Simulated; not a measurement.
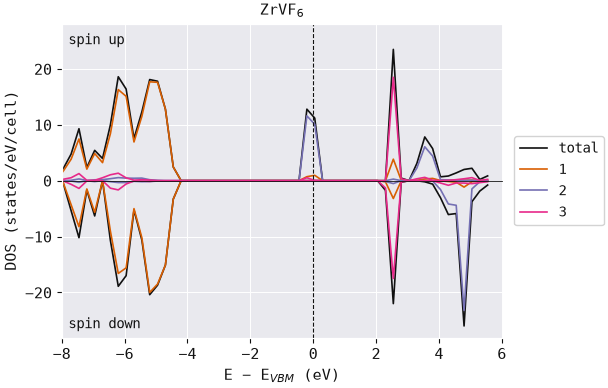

Density of states. Energies are counted from the top of the valence band. The partial curves are projected on Löwdin-orthogonalised atomic shells. Spin-down states are drawn negative.

Calculation on ZrVF₆, space group Fm-3m, 16 atoms in the cell.

Computed with an electronic-structure code: DFT with PBE, PAW plane waves, U = 2.15 eV, J = 0.42 eV on V d, spin-polarised, 4×4×4 k mesh, 420 eV cutoff, Fermi-Dirac smearing of 0.1 eV.

Assign each number in the legend. The candidates: F 2p, V 3d, Zr 4d.

Answer. 1 is F 2p; 2 is V 3d; 3 is Zr 4d.

Metal or insulator, going by the density of states?

Answer. There is a gap; over the k points computed it is 2.34 eV.

The run behind this (16 atoms in its input) took 2.1 min of wall time on 2 threads (processor not recorded). The program was a development build.
